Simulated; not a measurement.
**Phonon transport in ThP (Fm-3m)**

How well does the lattice of ThP conduct heat?

Calculated with an electronic-structure code; DFT PBE, scalar-relativistic, plane waves, norm-conserving pseudopotentials (unnamed code's own file for Th).

**1. The structure**

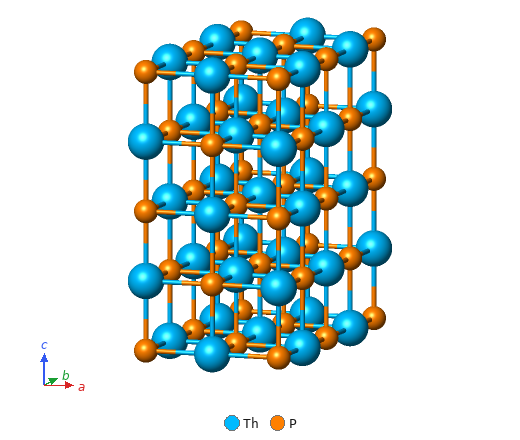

Start, viewed slightly off an axis; thorium blue, phosphorus orange. 1×2×2 cells are drawn. This picture shows the conventional cell, with its axes. Some periodic images of atoms are drawn too.

**2. A first coarse run**

A cheap single point shows whether the cell is a metal or an insulator and how far it is from rest; that sets the k-mesh and the occupations of what follows.

input.yaml reads:

```yaml
crystal:
  lattice:
    - [0.0, 2.912, 2.912]
    - [2.912, 0.0, 2.912]
    - [2.912, 2.912, 0.0]
  atoms:
    - { symbol: Th, position: [0.5, 0.5, 0.5] }
    - { symbol: P, position: [0.0, 0.0, 0.0] }
kpoints:
  mp_grid: { grid: [6, 6, 6] }
hamiltonian:
  xc: pbe
  pseudopotentials: { kind: nc, accuracy: standard }
scf:
  occupations: { method: gaussian, width: 0.1 }
  lower_state_search: "off"
output:
  forces: true
  stress: true
  eigenvalues: true
```

Launch:

```sh
dft run input.yaml --threads 18 --pin off --max-ram 92160MiB --backend cuda --events-out ev --progress --plain --runs-dir out --max-vram 78GiB
```

Numbers of over 12 decimals in the logs are rounded to 6 here.

The log of the run:

```text
Engine: dft, aarch64-unknown-linux-gnu
Pseudopotentials: kind: nc
Pseudopotential: Th, nc, valence charge 22, recommended cutoff 950 eV (normal), Th.nc.paw
Pseudopotential: P, nc, valence charge 5, recommended cutoff 598.650497 eV (normal), P.nc.paw (PseudoDojo's, or run here from an input of PseudoDojo's; its table is named by hamiltonian.pseudopotentials.accuracy)
Functional definition: PBE
  parameter kappa = 0.804
  parameter beta = 0.066725
  exchange = pbe_x(kappa = kappa, mu = beta*pi^2/3)
  correlation = pbe_c(beta = beta)
device memory: the entry about to start is reckoned to put 1.3 GiB on a device that reports 172.9 GiB free (of which the cap on the GPU budget leaves the run 78.0 GiB)
GPU FFT provider: cuFFT
GPU libraries: cuBLAS 13.8.1, cuFFT 12.4.0, cuSOLVER 12.3.2
GPU matrix products: emulated (plane waves: as basis.precision tells), large ones in fixed point in workspaces of 1.00 GiB
Crystal: 2 atoms, lattice volume = 49.386 Å³
Basis set: ecut = 950 eV, 3287 PW (Γ), exchange–correlation on 90×90×90 points (8 copies of the dense FFT grid, shifted against one another)
Bands: 18, of which v1, the nominal top of the filled ones, is band 14 counted from 1 (13 counted from 0)
Symmetry: 48 space group operations
Space group: Fm-3m (ITA 225), of the structure as read, at distance tolerance 3.7e-5 Å
k-points: 16 of 216
Non-local potential: Th, projectors of the file, l = 0: 2, l = 1: 2, l = 2: 2, l = 3: 2
Non-local potential: P, projectors of the file, l = 0: 2, l = 1: 2, l = 2: 2
Initial density: superposition of atomic densities (chi_scale 0.1, normalization cell, long waves kept (reshape's long-wave potential 0.00 eV rms))
Initial wavefunctions: pseudopotential atomic-orbital guess
GPU buffer pool allocated for 91125 grid points (all kernels)
GPU transforms: local potential and band sums: pruned to the plane-wave sphere, on 45×45×45
Functional: x = pbe(κ = 0.804, μ = 0.219515), c = pbe(β = 0.066725)
SCF iter   1: F=—  HF=-4911.930816 eV  |F-HF|=—  |Δ(HF+E_count)|=         —  Δρ=2.52e-2  dr2=3.90e-1  ethr=3.10e-3  ⟨swp⟩=4.9  Hψ=1455  notcnv=0
preconditioner: auto → none  [insulator: Δε(μ)=0.113 eV  Ē_g=11.330 eV  σ=0.100 eV  W_gap=0.58  n_scr=14 (ndim 8)  ℏωp=20.5 eV  f_vac=0.000  D(μ)=0.89/eV (n_scr^D=0)  ε∞_Penn≈4.3]
SCF iter   2: F=—  HF=-4911.863895 eV  |F-HF|=—  |Δ(HF+E_count)|=   6.69e-2  Δρ=1.27e-2  dr2=6.04e-2  ethr=1.44e-3  ⟨swp⟩=3.0  Hψ=604  notcnv=0
SCF iter   3: F=—  HF=-4911.857605 eV  |F-HF|=—  |Δ(HF+E_count)|=   6.29e-3  Δρ=5.65e-3  dr2=1.30e-2  ethr=2.24e-4  ⟨swp⟩=4.0  Hψ=645  notcnv=0
SCF iter   4: F=—  HF=-4911.857502 eV  |F-HF|=—  |Δ(HF+E_count)|=   1.03e-4  Δρ=8.97e-4  dr2=2.02e-4  ethr=4.80e-5  ⟨swp⟩=2.0  Hψ=346  notcnv=0
SCF iter   5: F=—  HF=-4911.857339 eV  |F-HF|=—  |Δ(HF+E_count)|=   1.63e-4  Δρ=1.45e-4  dr2=4.66e-6  ethr=7.47e-7  ⟨swp⟩=2.7  Hψ=427  notcnv=0
SCF iter   6: F=—  HF=-4911.857649 eV  |F-HF|=—  |Δ(HF+E_count)|=   3.10e-4  Δρ=4.08e-5  dr2=1.55e-6  ethr=1.72e-8  ⟨swp⟩=2.4  Hψ=556  notcnv=0
SCF iter   7: F=—  HF=-4911.857648 eV  |F-HF|=—  |Δ(HF+E_count)|=   4.42e-7  Δρ=1.21e-5  dr2=1.31e-7  ethr=5.74e-9  ⟨swp⟩=2.2  Hψ=391  notcnv=0
SCF iter   8: F=-4911.857648 eV  HF=-4911.857648 eV  |F-HF|=1.77e-10  |Δ(HF+E_count)|=   2.75e-8  Δρ=6.27e-7  dr2=2.32e-10  ethr=3.70e-10  ⟨swp⟩=8.6  Hψ=2044  notcnv=0
SCF 1 converged in 8 iterations: F = -4911.857648 eV  dr2 = 2.32e-10
SCF converged after 8 iterations
Free energy (F): -4911.857648 eV
Harris-Foulkes:  -4911.857648 eV  (|F-HF|=1.77e-10)
Internal energy: -4911.853954 eV  (E = F + TS)
E sigma→0 (E₀):  -4911.855801 eV
Entropy (-TS):   -0.003695 eV (-1.847 meV/atom)
Fermi energy:    15.416736 eV
--- Per-component energies (eV) ---
  E_band       = -647.374321
  E_kinetic    = 1747.880428
  E_local      = -3678.128877  (includes V_loc(G=0)·N_el)
  E_nonlocal   = -362.003697
  E_hartree    = 1109.231531
  E_xc         = -547.466023
  E_vxc        = -573.586105  (∫ρ·V_xc dr)
  E_ewald      = -3181.367316
  E_smearing   = -0.003695  (= −TS)
  E_closure    = -0.000000  (closes the sum)
  Σ components = -4911.857648   (vs F -4911.857648, Δ=0.00e0)
--- Forces (eV/Å), atoms counted from 1 ---
  atom   1  Th     0.00000000    -0.00000000     0.00000000
  atom   2  P      0.00000000    -0.00000000     0.00000000
  max |Σ_I F_I| component: 5.79e-23 eV/Å
--- Stress (GPa, compression-positive) ---
        2.099715      -0.000000       0.000000
       -0.000000       2.099715       0.000000
        0.000000       0.000000       2.099715
  P = ⅓ Tr σ = 2.0997 GPa (20.997 kbar)
--- Band table (eV; the first three rows and the last of 16) ---
  k-point 0: bands = [... 10 lower, 13.6382, 13.6382, 13.6382, 15.4864, 15.4864, 15.4864, 16.5593, 16.6155]
  k-point 1: bands = [... 10 lower, 12.5229, 12.9973, 12.9973, 15.3438, 15.8509, 15.8509, 17.1428, 17.1428]
  k-point 2: bands = [... 10 lower, 10.8979, 12.1775, 12.1775, 15.7457, 16.5669, 16.5669, 17.5575, 17.5575]
  k-point 15: bands = [... 10 lower, 12.1804, 13.0122, 13.2629, 14.9809, 16.6922, 17.3799, 17.5115, 17.5463]
```

Run time: 0.91 s. Hardware: 1 × NVIDIA GB200 with 18 threads of Arm Neoverse V2, shared host; peak memory 0.98 GiB; 1.4 s of CPU time.

Numbers from this step:

```yaml
pressure: 2.100 GPa
volume_per_atom: 24.69 Å³/atom
gap_on_the_k_mesh: 0 eV
```

The start is under 2.1 GPa at this level and looks like a metal on this mesh.

**3. The given cell once more, occupations Gaussian, smearing width 0.1 eV**

The cell is kept at the size of the database entry and symmetry fixes every atom, so there is nothing to relax; the run only refines mesh or occupations.

Edit input.yaml of step 2 so:

```diff
@@ -9,3 +9,3 @@
 kpoints:
-  mp_grid: { grid: [6, 6, 6] }
+  mp_grid: { grid: [12, 12, 12] }
 hamiltonian:
```

The mesh is denser.

The log of the run:

```text
[...]
GPU FFT provider: cuFFT
GPU libraries: cuBLAS 13.8.1, cuFFT 12.4.0, cuSOLVER 12.3.2
[...]
Crystal: 2 atoms, lattice volume = 49.386 Å³
Basis set: ecut = 950 eV, 3287 PW (Γ), exchange–correlation on 90×90×90 points (8 copies of the dense FFT grid, shifted against one another)
Bands: 18, of which v1, the nominal top of the filled ones, is band 14 counted from 1 (13 counted from 0)
Symmetry: 48 space group operations
[...]
k-points: 72 of 1728
[...]
GPU buffer pool allocated for 91125 grid points (all kernels)
[...]
SCF iter   1: F=—  HF=-4911.917894 eV  |F-HF|=—  |Δ(HF+E_count)|=         —  Δρ=2.49e-2  dr2=3.80e-1  ethr=3.10e-3  ⟨swp⟩=5.4  Hψ=6565  notcnv=0
[...]
SCF iter   7: F=-4911.848735 eV  HF=-4911.848735 eV  |F-HF|=4.83e-9  |Δ(HF+E_count)|=   3.23e-7  Δρ=1.57e-5  dr2=2.60e-8  ethr=3.70e-10  ⟨swp⟩=10.0  Hψ=9405  notcnv=0
SCF 1 converged in 7 iterations: F = -4911.848735 eV  dr2 = 2.60e-8
SCF converged after 7 iterations
Free energy (F): -4911.848735 eV
[...]
Internal energy: -4911.843909 eV  (E = F + TS)
E sigma→0 (E₀):  -4911.846322 eV
Entropy (-TS):   -0.004826 eV (-2.413 meV/atom)
Fermi energy:    15.324706 eV
[...]
--- Stress (GPa, compression-positive) ---
        2.041015      -0.000000       0.000000
       -0.000000       2.041015      -0.000000
        0.000000      -0.000000       2.041015
  P = ⅓ Tr σ = 2.0410 GPa (20.410 kbar)
--- Band table (eV; the first three rows and the last of 72) ---
  k-point 0: bands = [... 10 lower, 13.6319, 13.6319, 13.6319, 15.4862, 15.4862, 15.4862, 16.5584, 16.6138]
  k-point 1: bands = [... 10 lower, 13.2853, 13.4294, 13.4294, 15.4059, 15.5864, 15.5864, 16.7946, 16.7946]
  k-point 2: bands = [... 10 lower, 12.5177, 12.9916, 12.9916, 15.3431, 15.8504, 15.8504, 17.1409, 17.1409]
  k-point 71: bands = [... 10 lower, 11.7295, 13.0843, 13.0843, 15.8924, 15.8924, 17.4436, 17.4436, 17.5570]
```

Elapsed: 1 s, on 1 × NVIDIA GB200 with 18 threads; peak memory 0.98 GiB; 2.1 s of CPU time.

This step gave:

| Quantity | Value |
| --- | --- |
| pressure | 2.041 GPa |

The static pressure at this volume is 2.0 GPa, so this functional's own equilibrium cell is larger.

**4. Single point at the given cell, occupations Methfessel-Paxton, smearing width 0.2 eV**

The cell is kept at the size of the database entry and symmetry fixes every atom, so there is nothing to relax; the run only refines mesh or occupations.

Edit input.yaml of step 3 so:

```diff
@@ -14,3 +14,3 @@
 scf:
-  occupations: { method: gaussian, width: 0.1 }
+  occupations: { method: methfessel_paxton, width: 0.2 }
   lower_state_search: "off"
```

The log of the run:

```text
[...]
GPU FFT provider: cuFFT
GPU libraries: cuBLAS 13.8.1, cuFFT 12.4.0, cuSOLVER 12.3.2
[...]
Crystal: 2 atoms, lattice volume = 49.386 Å³
Basis set: ecut = 950 eV, 3287 PW (Γ), exchange–correlation on 90×90×90 points (8 copies of the dense FFT grid, shifted against one another)
Bands: 18, of which v1, the nominal top of the filled ones, is band 14 counted from 1 (13 counted from 0)
Symmetry: 48 space group operations
[...]
k-points: 72 of 1728
[...]
GPU buffer pool allocated for 91125 grid points (all kernels)
[...]
SCF iter   1: F=—  HF=-4911.914952 eV  |F-HF|=—  |Δ(HF+E_count)|=         —  Δρ=2.49e-2  dr2=3.80e-1  ethr=3.10e-3  ⟨swp⟩=4.7  Hψ=6179  notcnv=0
[...]
SCF iter   7: F=-4911.845728 eV  HF=-4911.845728 eV  |F-HF|=3.18e-9  |Δ(HF+E_count)|=   3.06e-7  S|Δr|=    0.00e0  Δρ=1.42e-5  dr2=2.09e-8  ethr=3.70e-10  ⟨swp⟩=10.7  Hψ=9909  notcnv=0
SCF 1 converged in 7 iterations: F = -4911.845728 eV  dr2 = 2.09e-8
SCF converged after 7 iterations
Stability not checked: this state was not tested for a lower state beside it, because cold or Methfessel-Paxton smearing, or corrected tetrahedra, fill the levels in a way that the test cannot read (fill_not_monotonic; see scf.lower_state_search)
Free energy (F): -4911.845728 eV
[...]
Internal energy: -4911.848051 eV  (E = F + TS)
E sigma→0 (E₀):  -4911.846309 eV
Entropy (-TS):   0.002323 eV (1.161 meV/atom)
Fermi energy:    15.313972 eV
[...]
--- Stress (GPa, compression-positive) ---
        2.027753       0.000000      -0.000000
        0.000000       2.027753       0.000000
        0.000000      -0.000000       2.027753
  P = ⅓ Tr σ = 2.0278 GPa (20.278 kbar)
--- Band table (eV; the first three rows and the last of 72) ---
  k-point 0: bands = [... 10 lower, 13.6318, 13.6318, 13.6318, 15.4860, 15.4860, 15.4860, 16.5576, 16.6135]
  k-point 1: bands = [... 10 lower, 13.2852, 13.4294, 13.4294, 15.4057, 15.5862, 15.5862, 16.7942, 16.7942]
  k-point 2: bands = [... 10 lower, 12.5177, 12.9916, 12.9916, 15.3427, 15.8501, 15.8501, 17.1402, 17.1402]
  k-point 71: bands = [... 10 lower, 11.7295, 13.0843, 13.0843, 15.8919, 15.8919, 17.4424, 17.4424, 17.5559]
```

It took 1 s on 1 × NVIDIA GB200 with 18 threads; peak memory 0.97 GiB.

Numbers from this step:

- pressure: 2.028 GPa

The static pressure at this volume is 2.0 GPa, so this functional's own equilibrium cell is larger.

**5. A first look at the harmonic spectrum**

Third-order constants cost many supercell runs, so a linear-response run first checks that the crystal is harmonically stable.

input.yaml, the sections that differ from step 4:

```yaml
output:
  eigenvalues: true
phonons:
  method: dfpt
  qmesh: [3, 3, 3]
  temperatures: { t_max: 400, t_step: 50 }
  qpath:
    path:
      - [[0.0, 0.0, 0.0], [0.5, 0.0, 0.5], [0.5, 0.25, 0.75], [0.375, 0.375, 0.75], [0.0, 0.0, 0.0], [0.5, 0.5, 0.5], [0.625, 0.25, 0.625], [0.5, 0.25, 0.75], [0.5, 0.5, 0.5], [0.375, 0.375, 0.75]]
      - [[0.625, 0.25, 0.625], [0.5, 0.0, 0.5]]
    npoints: 10
# crystal, kpoints, hamiltonian, scf: as in step 4
```

The log of the run:

```text
[...]
GPU FFT provider: cuFFT
GPU libraries: cuBLAS 13.8.1, cuFFT 12.4.0, cuSOLVER 12.3.2
[...]
Crystal: 2 atoms, lattice volume = 49.386 Å³
Basis set: ecut = 950 eV, 3287 PW (Γ), exchange–correlation on 90×90×90 points (8 copies of the dense FFT grid, shifted against one another)
Bands: 18, of which v1, the nominal top of the filled ones, is band 14 counted from 1 (13 counted from 0)
Symmetry: 48 space group operations
k-points: 72 of 1728
[...]
GPU buffer pool allocated for 91125 grid points (all kernels)
[...]
SCF iter   1: F=—  HF=-4911.914962 eV  |F-HF|=—  |Δ(HF+E_count)|=         —  Δρ=2.49e-2  dr2=3.80e-1  ethr=3.10e-3  ⟨swp⟩=4.7  Hψ=6179  notcnv=0
[...]
SCF iter   9: F=-4911.845728 eV  HF=-4911.845728 eV  |F-HF|=1.82e-12  |Δ(HF+E_count)|=   1.17e-9  S|Δr|=    0.00e0  Δρ=1.30e-7  dr2=5.43e-12  ethr=1.00e-12  ⟨swp⟩=15.1  Hψ=13244  notcnv=0
SCF 1 converged in 9 iterations: F = -4911.845728 eV  dr2 = 5.43e-12
phonons: the bands overlap, so this run is a metal and interpolates without the dipole-dipole term. If the crystal is really an insulator or semiconductor, its LO-TO splitting is missing
[...]
NSCF: frozen V_eff on 72 k-points, pencils in batches of 32, up to order 72
[...]
NSCF: frozen V_eff on 72 k-points
[...]
DFPT response loops at q = (0, 0, 0) (fractional): preconditioner auto → Kerker (q_TF=auto, 2.467 Å⁻¹) (partly filled bands, converged f_vac=0.000); β = 1.00, the filter's whole step (`scf.mixing.beta` (0.50) is not read by the response loops under this deck's `scf.mixing.preconditioner`; to damp them name `kerker` or `kerker_dos`, under which they read `scf.mixing.beta`, and type it under 1.00, their step now; both keys bind the ground state too); Anderson in place of MSR1; while a model of the screening serves, it and β = 1 on shorter waves in the place of filter and β
[...]
SCF converged after 9 iterations
[...]
Free energy (F): -4911.845728 eV
[...]
Internal energy: -4911.848051 eV  (E = F + TS)
E sigma→0 (E₀):  -4911.846309 eV
Entropy (-TS):   0.002323 eV (1.161 meV/atom)
Fermi energy:    15.313989 eV
[...]
--- Band table (eV; the first three rows and the last of 72) ---
  k-point 0: bands = [... 10 lower, 13.6318, 13.6318, 13.6318, 15.4860, 15.4860, 15.4860, 16.5576, 16.6135]
  k-point 1: bands = [... 10 lower, 13.2852, 13.4293, 13.4293, 15.4057, 15.5862, 15.5862, 16.7942, 16.7942]
  k-point 2: bands = [... 10 lower, 12.5176, 12.9916, 12.9916, 15.3428, 15.8501, 15.8501, 17.1403, 17.1403]
  k-point 71: bands = [... 10 lower, 11.7295, 13.0843, 13.0843, 15.8919, 15.8919, 17.4424, 17.4424, 17.5559]
--- Phonons (Γ-DFPT): 2 representative perturbations + reference (Σ response iterations 8) ---
  ASR residual: 2.403e-3 → 0.000e0 eV/Å²; symmetrization residual: 3.656e-12 eV/Å²
  ASR residual per site (eV/Å²): 2.40e-3 3.67e-5
  Γ frequencies (cm⁻¹): 0.00 0.00 0.00 285.00 285.00 285.00
--- Phonons (arbitrary-q DFPT): 4 irreducible q on the 3×3×3 mesh ---
  q = [0.0000, 0.0000, 0.0000] (star 1, of the zone-centre solve; hermiticity 8.89e-13, symmetrization 6.31e-15): -0.00 -0.00 -0.00 285.00 285.00 285.00
  q = [0.0000, 0.0000, 0.3333] (star 8, 2 solved perturbations in 936 linear systems a pass and spin channel, the states on 364 of 1728 k-point pairs; hermiticity 8.95e-13, symmetrization 1.40e-12): 84.70 84.70 104.99 276.55 276.55 291.12
[...]
sum rule: each row above includes the acoustic sum rule's correction from the zone centre's row sums; it moved no ω² by more than (1.68 cm⁻¹)²
  mesh force constants: q→R imaginary residual 0.00e0; ASR residual 2.403e-3 → 0.000e0 eV/Å²; symmetrization residual 1.066e-14 eV/Å²
  interpolated dispersion: 102 rows × 6 modes
  density of states and harmonic sums: on the 18×18×18 q-mesh, interpolated from the force constants of a 3×3×3 supercell (no non-analytic term)
  largest difference from the sums on the solved wave vectors: F 7.95e-3 eV, S 2.94e-5 and C_V 9.53e-6 eV/K
  zero-point energy: 0.067944 eV/cell   skipped modes (ω ≤ 0): 3   left out of the sums: 8.57e-5 of the cell's modes: C_V's classical limit lies that fraction below 3 k_B per atom; for a crystal, a wire or a layer, F and S can be off by more, and a phonons.interpolated_qmesh denser along its periods is the remedy for the sampling
```

Elapsed: 5.7 s, on 1 × NVIDIA GB200 with 18 threads; peak memory 2.3 GiB.

This step gave:

```
Γ frequencies                            : 0, 0, 0, 285, 285, 285 cm⁻¹ (negative: imaginary)
lowest frequency on the path             : 0 cm⁻¹
zero-point energy                        : 0.06794 eV/cell
point group                              : m-3m
highest frequency                        : 297.7 cm⁻¹
Debye temperature from the second moment : 383 K
```

No LO-TO term. The phonon branches at the labelled points (cm⁻¹):

| point | branch 1 | branch 2 | branch 3 | branch 4 | branch 5 | branch 6 |
| --- | --- | --- | --- | --- | --- | --- |
| Γ | 0 | 0 | 0 | 285 | 285 | 285 |
| X | 75 | 75 | 85 | 268 | 268 | 271 |
| W | 86 | 86 | 104 | 270 | 270 | 283 |
| K | 87 | 90 | 98 | 270 | 271 | 280 |
| Γ | 0 | 0 | 0 | 285 | 285 | 285 |
| L | 97 | 97 | 114 | 276 | 276 | 298 |
| U | 87 | 90 | 98 | 270 | 271 | 280 |
| W | 86 | 86 | 104 | 270 | 270 | 283 |
| L | 97 | 97 | 114 | 276 | 276 | 298 |
| K | 87 | 90 | 98 | 270 | 271 | 280 |
| jump to U | 87 | 90 | 98 | 270 | 271 | 280 |
| X | 75 | 75 | 85 | 268 | 268 | 271 |

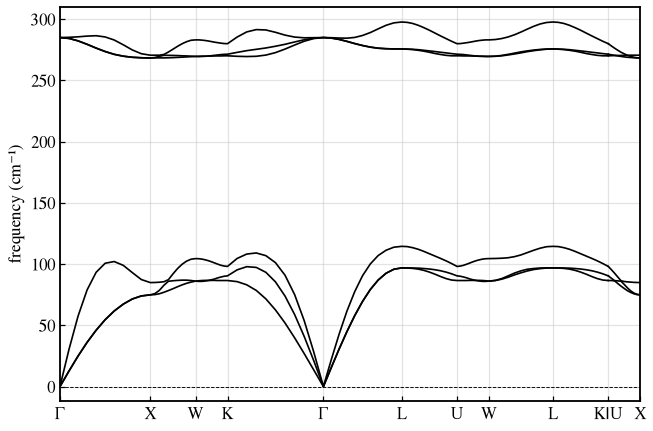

Phonon branches along the path.

The phonon density of states has structure finer than the step of the table below, so its rows give means over 20 cm⁻¹, whole bins alone (the curve runs from 2.5 to 298 cm⁻¹). Peaks (cm⁻¹: height): 87.5: 0.0942, 272.5: 0.248, 287.5: 0.0865.

Tetrahedra on 18 18 18, mean over bins of 5 cm⁻¹. Table of phonon density of states by wavenumber; means over each step:

| wavenumber (cm⁻¹) | phonon density of states (1/cm⁻¹/cell) |
| --- | --- |
| 20 | 8.9e-4 |
| 40 | 0.00414 |
| 60 | 0.0136 |
| 80 | 0.0554 |
| 100 | 0.0697 |
| 120 | 0.00624 |
| 140 | 0 |
| 160 | 0 |
| 180 | 0 |
| 200 | 0 |
| 220 | 0 |
| 240 | 0 |
| 260 | 0.0260 |
| 280 | 0.110 |

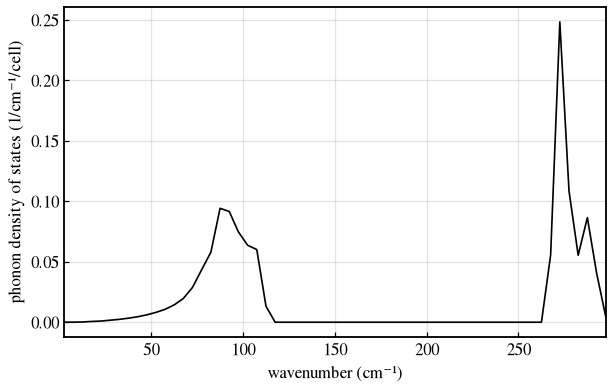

Phonon density of states against wavenumber.

Lowest modes at the softest wavevector of the mesh; phase exp(i q.(R + tau)). Modes at q = (0.000, 0.333, 0.333), with each element's share of the kinetic energy:

| mode | frequency (cm⁻¹) | Th % | P % |
| --- | --- | --- | --- |
| 1 | 65.6 | 90 | 10 |
| 2 | 65.6 | 90 | 10 |
| 3 | 100.4 | 99 | 1 |
| 4 | 270.2 | 10 | 90 |
| 5 | 270.2 | 10 | 90 |
| 6 | 280.5 | 1 | 99 |

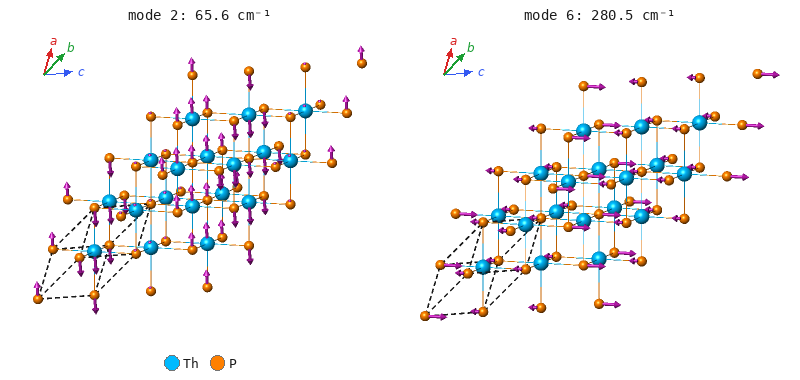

Displacement patterns of modes 2 and 6 at q = (0.000, 0.333, 0.333); arrows are exaggerated. Bonds to atoms that aren't drawn are left out. 2×3×3 cells are drawn. The axes are those of the cell as run, not the conventional ones. Some periodic images of atoms are drawn too.

(Continued in part 2 of 2.)

[Logs are printed without paths, hosts, clocks, repeated set-up lines and the standing remarks that a program may print on its own settings, such as how far it seeks lower states.]

[Hosts, paths, dates, database ids (printed as entryN), source tags and the programs' standing remarks are cut or masked in the printed files.]

[A step with changed settings may run another functional than the one named; its input shows which.]
